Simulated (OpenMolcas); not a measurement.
## Multiconfigurational calculation, with input and output: V³⁺

System: V³⁺, among 6 point charges of −1.1 e at 2 Å, trigonal prism (D3h), axial distortion 1.02, whose field is part of the energies.
Method: state-averaged SS-CASPT2, IPEA shift 0.25, imaginary shift 0.1 hartree, closed shells 3s 3p correlated, active space 2 electrons in the shell 3d, basis ANO-RCC-VDZP, DKH2 scalar Hamiltonian, spin-orbit coupling by RASSI with atomic mean-field integrals (OpenMolcas).

**The input**
```
&GATEWAY
Coord
1

V 0.0 0.0 0.0
Basis=ANO-RCC-VDZP
Group=NoSym
NoMove
AngMom=0.0 0.0 0.0
AMFI
XField
6 Angstrom 0
1.533927 0.000000 1.283381 -1.100000
-0.766964 1.328420 1.283381 -1.100000
-0.766964 -1.328420 1.283381 -1.100000
1.533927 0.000000 -1.283381 -1.100000
-0.766964 1.328420 -1.283381 -1.100000
-0.766964 -1.328420 -1.283381 -1.100000
&SEWARD
&RASSCF
FileOrb=start.orb
Symmetry=1
Spin=3
nActEl=2 0 0
Inactive=9
Ras2=5
CIRoot=10 10 1
SDav=10
CIMx=300
Iter=120 100
PrWF=0.3
OrbListing=Nothing
MaxOrb=0
>>> COPY $Project.JobIph JOB001
&RASSCF
FileOrb=start.orb
Symmetry=1
Spin=1
nActEl=2 0 0
Inactive=9
Ras2=5
CIRoot=15 15 1
SDav=15
CIMx=300
Iter=120 100
PrWF=0.3
OrbListing=Nothing
MaxOrb=0
>>> COPY $Project.JobIph JOB002
&RASSI
NrOfJobIphs=2 10 15
1 2 3 4 5 6 7 8 9 10
1 2 3 4 5 6 7 8 9 10 11 12 13 14 15
IphNames
JOB001
JOB002
EJob
SpinOrbit
DIPRint=1.0
SOCoupling=1000.0
Subsets=2
Property=9
'ANGMOM' 1 'ANGMOM' 2 'ANGMOM' 3 'MLTPL  1' 1 'MLTPL  1' 2 'MLTPL  1' 3
'AMFI' 1 'AMFI' 2 'AMFI' 3
SOProperty=3
'ANGMOM' 1 'ANGMOM' 2 'ANGMOM' 3
>>> COPY JOB001 $Project.JobIph
&CASPT2
Multistate=10 1 2 3 4 5 6 7 8 9 10
NoMult
Frozen=5
IPEA=0.25
Imaginary=0.1
MaxIter=60
WThr=0.0 0.3 0.05
PrWF=0.5
NoMix
>>> COPY JOB002 $Project.JobIph
&CASPT2
Multistate=15 1 2 3 4 5 6 7 8 9 10 11 12 13 14 15
NoMult
Frozen=5
IPEA=0.25
Imaginary=0.1
MaxIter=60
WThr=0.0 0.3 0.05
PrWF=0.5
NoMix
```

The file start.orb holds starting orbitals from an earlier step. A driver script formed the levels outside the program, from RASSI's spin-orbit matrix and the CASPT2 energies (for multi-state variants, the effective Hamiltonian), averaged over the components of each term or state. The log and the time are those of the CASPT2 step.

Hardware: 1 thread of Arm Neoverse V2, 24 GiB of memory available, shared host.

Launched with:
```bash
OMP_NUM_THREADS=1 MOLCAS_MEM=1689 MOLCAS_PROJECT=a pymolcas a.inp > a.log  # once for each step of the input, in one work folder
```

**The program's output (extracts)**
```
--- CASPT2 ---
Orbital specifications:
      -----------------------

      Symmetry species                           1
                                                 a
      Frozen orbitals                            5
      Inactive orbitals                          4
      Active orbitals                            5
      Secondary orbitals                        20
      Deleted orbitals                           0
      Number of basis functions                 34
Type of calculation                        SS-CASPT2
      Fock operator                              state-specific
      IPEA shift                                 0.25
      Real shift                                 0.00
      Imaginary shift                            0.10
      The input orbitals will be transformed to quasi-canonical
Reference energy:        -951.6271104438
      E2 (Non-variational):      -0.2079153493
      Shift correction:          -0.0000766516
      E2 (Variational):          -0.2079920009
      Total energy:            -951.8351024447
      Residual norm:              0.0000001735
      Reference weight:           0.96329
      Contributions to the CASPT2 correlation energy
      Active & Virtual Only:         -0.0032235480
      One Inactive Excited:          -0.0703425415
      Two Inactive Excited:          -0.1343492598
Reference energy:        -951.6271104419
      E2 (Non-variational):      -0.2083729376
      Shift correction:          -0.0000777989
      E2 (Variational):          -0.2084507365
      Total energy:            -951.8355611784
      Residual norm:              0.0000002124
      Reference weight:           0.96308
      Contributions to the CASPT2 correlation energy
      Active & Virtual Only:         -0.0033147755
      One Inactive Excited:          -0.0706916028
      Two Inactive Excited:          -0.1343665594
::    CASPT2 Root  1     Total energy:   -951.83510244
::    CASPT2 Root  2     Total energy:   -951.83556118
::    CASPT2 Root  3     Total energy:   -951.83054644
::    CASPT2 Root  4     Total energy:   -951.83054598
::    CASPT2 Root  5     Total energy:   -951.82778713
::    CASPT2 Root  6     Total energy:   -951.82778696
::    CASPT2 Root  7     Total energy:   -951.82405007
::    CASPT2 Root  8     Total energy:   -951.77390610
::    CASPT2 Root  9     Total energy:   -951.76198316
::    CASPT2 Root 10     Total energy:   -951.76198323
--- CASPT2 ---
Orbital specifications:
      -----------------------

      Symmetry species                           1
                                                 a
      Frozen orbitals                            5
      Inactive orbitals                          4
      Active orbitals                            5
      Secondary orbitals                        20
      Deleted orbitals                           0
      Number of basis functions                 34
Type of calculation                        SS-CASPT2
      Fock operator                              state-specific
      IPEA shift                                 0.25
      Real shift                                 0.00
      Imaginary shift                            0.10
      The input orbitals will be transformed to quasi-canonical
Reference energy:        -951.5648984549
      E2 (Non-variational):      -0.2224121904
      Shift correction:          -0.0001150126
      E2 (Variational):          -0.2225272029
      Total energy:            -951.7874256578
      Residual norm:              0.0000001879
      Reference weight:           0.95803
      Contributions to the CASPT2 correlation energy
      Active & Virtual Only:         -0.0087537622
      One Inactive Excited:          -0.0709523168
      Two Inactive Excited:          -0.1427061114
Reference energy:        -951.5593476200
      E2 (Non-variational):      -0.2213310144
      Shift correction:          -0.0001113299
      E2 (Variational):          -0.2214423443
      Total energy:            -951.7807899642
      Residual norm:              0.0000004923
      Reference weight:           0.95840
      Contributions to the CASPT2 correlation energy
      Active & Virtual Only:         -0.0085014574
      One Inactive Excited:          -0.0713291850
      Two Inactive Excited:          -0.1415003720
::    CASPT2 Root  1     Total energy:   -951.78742566
::    CASPT2 Root  2     Total energy:   -951.78078996
::    CASPT2 Root  3     Total energy:   -951.78101302
::    CASPT2 Root  4     Total energy:   -951.77877991
::    CASPT2 Root  5     Total energy:   -951.77877985
::    CASPT2 Root  6     Total energy:   -951.75658898
::    CASPT2 Root  7     Total energy:   -951.75651537
::    CASPT2 Root  8     Total energy:   -951.74274369
::    CASPT2 Root  9     Total energy:   -951.74270526
::    CASPT2 Root 10     Total energy:   -951.73538717
::    CASPT2 Root 11     Total energy:   -951.73316734
::    CASPT2 Root 12     Total energy:   -951.73316724
::    CASPT2 Root 13     Total energy:   -951.73123840
::    CASPT2 Root 14     Total energy:   -951.73141289
::    CASPT2 Root 15     Total energy:   -951.62686776
```

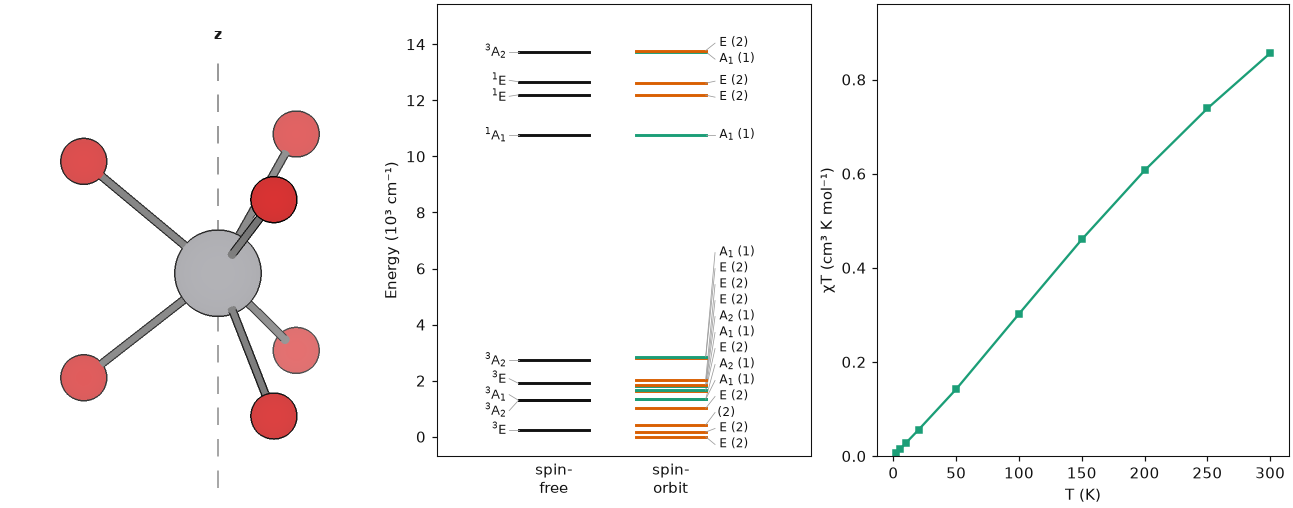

*V³⁺ (3d²) among 6 point charges of −1.1 e at 2 Å, arranged as: trigonal prism (D3h), axial distortion 1.02, with its levels and susceptibility. Labels give the representation in O, Td, D4 or D3 as the site allows (double group for half-integer spin) where it could be assigned and, in brackets, the degeneracy; spin-free states, where drawn, share the zero of the spin-orbit levels. Powder susceptibility by Van Vleck's formula.*

The ground level is E, doubly degenerate, 100 % from states of spin multiplicity 3. Its principal g values are all close to zero. The next level lies at 168 cm⁻¹ (E). The lowest spin-free state is ³E, from the free-ion F term; of the same spin there follow at 1,050 cm⁻¹ (³A₂), 1,050 cm⁻¹ (³A₁) and 1,660 cm⁻¹ (³E) above it. χT is 0.00559 cm³ K mol⁻¹ at 2 K and 0.856 at 300 K, an effective moment of 2.62 μB.

**Results in brief**

| quantity | value |
| --- | --- |
| outcome | converged |
| energy of the lowest spin-free term | −951.83533 hartree |
| energy of the lowest spin-orbit level | −951.83647 hartree |
| CASPT2 correlation energy | −0.2082 hartree |
| largest spread among components of a term | 100.7 cm⁻¹ |
| lowest reference weight | 0.949 |
| wall time | 1.7 s |

**Notes**

The components of ³E, which symmetry makes degenerate, are split by 101 cm⁻¹ in CASPT2. This is an artefact; the levels of such states rest on averages and are uncertain by about as much. To bear in mind: point charges lack covalency, field too small at true ligand charges.
